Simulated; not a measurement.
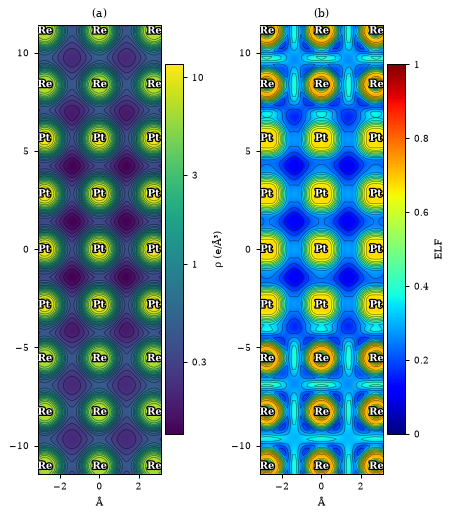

The picture shows: RePt (interface cell). (a) valence charge density (pseudo); (b) ELF on the (100) plane of the calculation cell.

Computed pressure about −4 GPa in this cell; computed without spin polarisation.

Computed with an electronic-structure code, DFT r2SCAN, scalar-relativistic, plane waves, PAW.

The density is the valence pseudo-density of a PAW calculation; it isn't the true density close to the nuclei.

> Read the bonding off the picture.

The section cuts through Pt and Re sites. Re–Re (2.73 Å): ρ is about 0.45 e/Å³ halfway; the ELF is about 0.40 at the midpoint. Re–Pt (2.73 Å): ρ is about 0.42 e/Å³ halfway; the ELF is about 0.35 at the midpoint. Pt–Pt (2.79 Å): ρ at the midpoint is about 0.37 e/Å³; the ELF is about 0.30 at the midpoint: no shared electron pair shows on this line. Re–Re (2.79 Å): ρ at the midpoint is about 0.41 e/Å³; the ELF is about 0.40 at the midpoint. Pt–Pt (2.83 Å): ρ is about 0.33 e/Å³ halfway; the ELF is about 0.25 at the midpoint: no localised pair shows between them. Between the atoms the lowest density in this plane is 0.12 e/Å³. The features right at Pt and Re lie inside the PAW spheres, where the map follows smoothed inner orbitals and isn't to be read closely.

> Does the calculation make it a metal, or give it a gap?

It is gapless in this calculation (a metal or semimetal).

Cost: the r2SCAN cell relaxation behind this (8 atoms in its input) took 2.6 min of wall time on 2 threads of AMD EPYC 9R45 (Zen 5), with a peak memory of 1.6 GiB. The command was `dft run input.yaml --threads 2 --pin off --max-ram 5120MiB --backend cpu --events-out ev --progress --plain --runs-dir out`. The host was shared, and the program was a development build.
